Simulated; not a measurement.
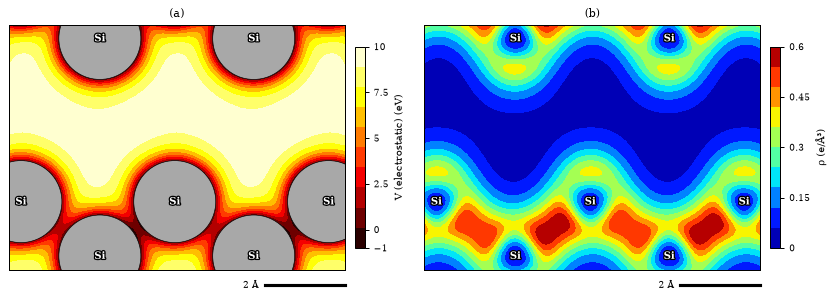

Figure 1: Si. (a) electrostatic potential energy of an electron; (b) valence electron density on the (101̄) plane of the conventional cell. Grey discs cover the atomic cores in the potential map.

Space group P-1; not relaxed (largest force 1.7 eV/Å).

Theory: DFT PBE, scalar-relativistic, plane waves, PAW.

The density is the valence pseudo-density of a PAW calculation; it isn't the true density close to the nuclei.

> Read the bonding off the picture.

- The section cuts through Si sites.
- Si–Si (2.33 Å): ρ is about 0.59 e/Å³ halfway.
- Si–Si (2.41 Å): ρ at the midpoint is about 0.53 e/Å³.
- Between the atoms the lowest density in this plane is 0.02 e/Å³.
- Outside the cores the potential energy rises away from the atoms and is highest about 2.3 Å from the nearest atoms; its zero is arbitrary.

The PBE single point behind this (2 atoms in its input) took 12 s (wall time) on one thread of Arm Neoverse N1, with a peak memory of 0.36 GiB. The host was shared with other jobs. The program was a development build.
